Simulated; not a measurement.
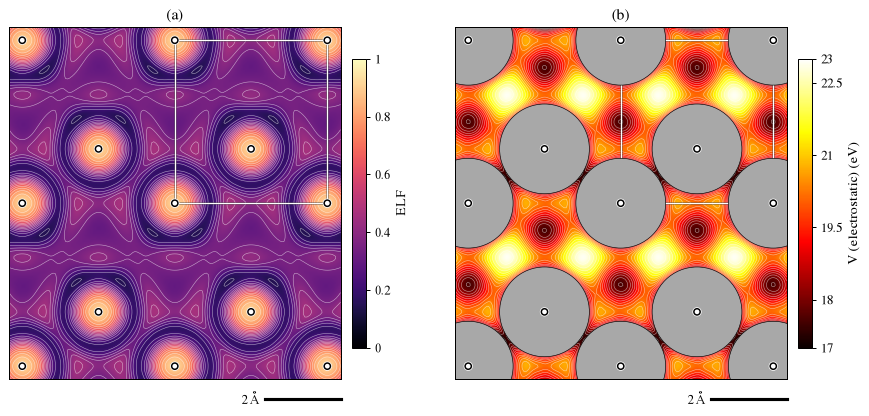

Figure 1: Mn. (a) electron localisation function; (b) electrostatic potential energy of an electron on the (110) plane of the conventional cell. Circles mark the nuclei in the plane (Mn). Grey discs cover the atomic cores in the potential map.

Space group P6₃/mmc; a structure from a database of computed crystals, not necessarily the ambient phase; the program warned that a starting moment wasn't kept; spin-polarised, but the moments vanished.

These are results of Kohn-Sham DFT of a periodic cell, PBE, built-in PAW, not measurements.

Core electrons are frozen (PAW), and the valence fields are smoothed inside the atomic spheres.

Input

```
crystal:
  lattice:
    - [2.4836457705, 0.0, 0.0]
    - [-1.2418228853, 2.1509003313, 0.0]
    - [0.0, 0.0, 4.026195]
  atoms:
    - { symbol: Mn, position: [0.3333333333, 0.6666666667, 0.25], spin: 4.0 }
    - { symbol: Mn, position: [0.6666666667, 0.3333333333, 0.75], spin: 4.0 }
hamiltonian:
  xc: pbe
  pseudopotentials: { kind: paw }
magnetization:
  spin_polarized: true
kpoints:
  mp_grid: { grid: [12, 12, 7] }
scf:
  occupations: { method: fermi_dirac, width: 0.05 }
output:
  forces: true
  stress: true
  eigenvalues: true
  write_density: true
  write_potential: true
  elf: true
  volumetric_format: npy
```

Command:

```sh
dft run input.yaml --threads 2 --pin off --max-ram 5632MiB --backend cpu --events-out ev --progress --plain --runs-dir out
```

Below, planes, directions and counts refer to the conventional cell (a = 2.48 Å, b = 2.48 Å, c = 4.03 Å, α = 90.00°, β = 90.00°, γ = 120.00°).

Q: Describe what can be read from this map.

A:
- Atoms in the plane: Mn.
- Mn–Mn (2.47 Å): the ELF is about 0.30 at the midpoint.
- The features right at Mn lie inside the PAW spheres, where the map follows smoothed inner orbitals and isn't to be read closely.
- Outside the cores the potential energy rises away from the atoms and is highest about 1.7 Å from the nearest atoms; its zero is arbitrary.

Q: Does the calculation make it a metal, or give it a gap?

A: It is gapless in this calculation (a metal or semimetal).
